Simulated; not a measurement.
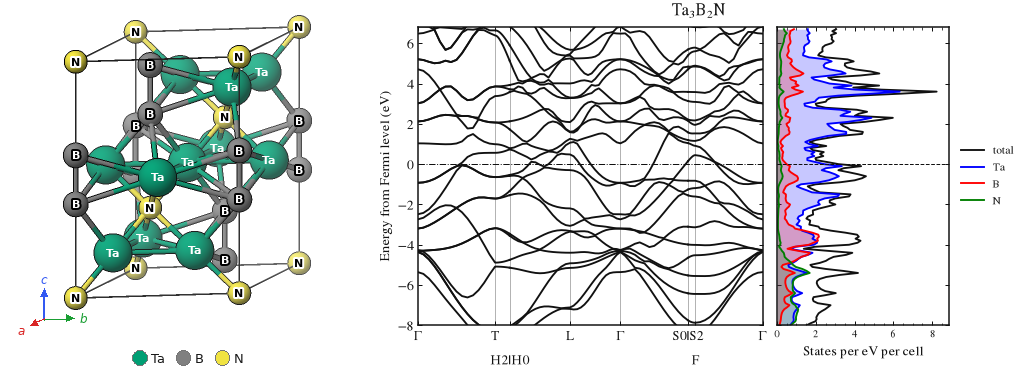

Write a caption that states what the plot shows.

Band structure and density of states of Ta3B2N, space group R-3m, 6 atoms in the cell, beside the structure. DFT PBE, scalar-relativistic, plane waves, PAW, no spin polarisation, 12×12×12 k mesh, Gaussian smearing of 0.1 eV. Energies are counted from the Fermi level. The partial curves are projected on Löwdin-orthogonalised atomic shells.

A metal: 2 bands cross the Fermi level along this path. Bands cross the Fermi level on Γ–T, H0–L, L–Γ, Γ–S0 and F–Γ, and not on T–H2 and S2–F. At L the nearest levels lie 0.30 eV below and 0.48 eV above the Fermi level. The density of states at the Fermi level isn't well fixed here: it changes fast, and within 0.3 eV it runs from 2 to 4.3 per eV and cell.

The structure is an invented one, so it need not be a known or stable phase. The starting guess was a poor one. Spin-orbit coupling is left out, which matters for Ta.

Time and hardware: the PBE single point behind this (6 atoms in its input) took 2.1 min (wall time) on one thread of AMD EPYC 7R43 (Zen 3), with a peak memory of 0.89 GiB. The host was shared, so the time is rough. The program was a development build.
